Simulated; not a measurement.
**La2NiO4: density, localisation and related maps**

Input

```
crystal:
  lattice:
    - [-1.94443832, 1.94443832, 6.3625674]
    - [1.94443832, -1.94443832, 6.3625674]
    - [1.94443832, 1.94443832, -6.3625674]
  atoms:
    - { symbol: La, position: [0.3625, 0.3625, 0.0] }
    - { symbol: La, position: [0.6375, 0.6375, 0.0] }
    - { symbol: Ni, position: [0.0, 0.0, 0.0], spin: 1.74 }
    - { symbol: O, position: [0.5, 0.0, 0.5] }
    - { symbol: O, position: [0.0, 0.5, 0.5] }
    - { symbol: O, position: [0.1797, 0.1797, 0.0] }
    - { symbol: O, position: [0.8203, 0.8203, 0.0] }
basis:
  ecutwfc: 420
kpoints:
  mp_grid: { grid: [12, 12, 12] }
hamiltonian:
  xc: pbe
  hubbard: { sites: [{ species: Ni, l: d, u_eff: 3.0 }] }
scf:
  occupations: { method: gaussian, width: 0.05 }
  lower_state_search: "off"
output:
  forces: true
  stress: true
  eigenvalues: true
  populations: true
  write_density: true
  write_potential: true
  elf: true
  volumetric_format: npy
magnetization:
  spin_polarized: true
relax:
  adjacent_minimum: "off"
  f_tol: 0.005
  max_steps: 80
  cell: { stress_tol: 0.05 }
```

Launched as:

```sh
dft run input.yaml --threads 8 --pin off --max-ram 14336MiB --backend cpu --events-out ev --progress --plain --runs-dir out
```

Below, planes, directions and counts refer to the conventional cell (a = 3.93 Å, b = 3.93 Å, c = 12.52 Å, α = 90.00°, β = 90.00°, γ = 90.00°).

The fields are those of the run's last geometry, not of the input's.

Space group I4/mmm; Hubbard U of 3 eV on Ni d only; spin-polarised.

The calculation used DFT PBE+U, scalar-relativistic, plane waves, PAW.

In a PAW calculation such maps are meaningful between the atoms, not at the nuclei.

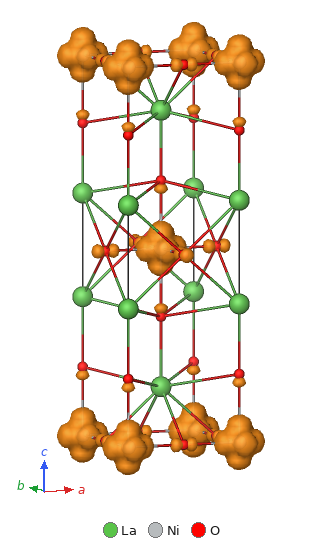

Figure 1. Isosurface of the spin density at +0.15 e/Å³ (orange), seen slightly off an axis. Sticks mark near contacts.

Where is the spin, and how is it ordered?

The spin density sits on Ni: +1.6 μB (×2) in one cell of 14 atoms, with smaller moments on other sites: O (up to +0.09 μB): parallel moments, as they must be, since the calculation's own cell holds one magnetic site. The cell of the calculation (7 atoms) carries 2.0 μB of net spin moment.

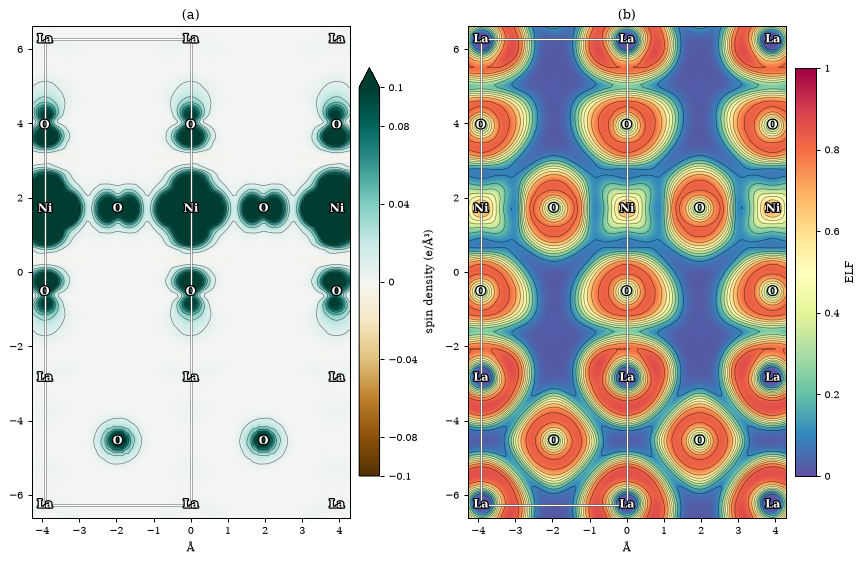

Figure 2. (a) spin density (up minus down); (b) electron localisation function on the (010) plane of the conventional cell.

What does the map show?

- The section cuts through La, Ni and O sites.
- Ni–O (1.96 Å): the ELF peaks at about 0.80 in the valence shell of O, 0.6 Å from its nucleus, and is about 0.15 at the midpoint; no localised pair shows between them.
- La–O (2.31 Å): the ELF is about 0.30 at the midpoint: no shared electron pair shows on this line.
- Ni–O (2.24 Å): the ELF peaks at about 0.85 in the valence shell of O, 0.6 Å from its nucleus, and is about 0.15 at the midpoint: no shared electron pair shows on this line.
- La–O (2.60 Å): the ELF is about 0.15 at the midpoint: no shared electron pair shows on this line.
- The features right at La and Ni lie inside the PAW spheres, where the map follows smoothed inner orbitals and isn't to be read closely.

Does the calculation make it a metal, or give it a gap?

It is gapless in this calculation (a metal or semimetal); semilocal functionals without U, or without the true magnetic order, often close the gap of such compounds.

Cost: the PBE+U cell relaxation behind this (7 atoms in its input) took 3.7 min (wall time) on 8 threads of Arm Neoverse V1, with a peak memory of 1.9 GiB. The host was shared with other jobs. The program was a development build.
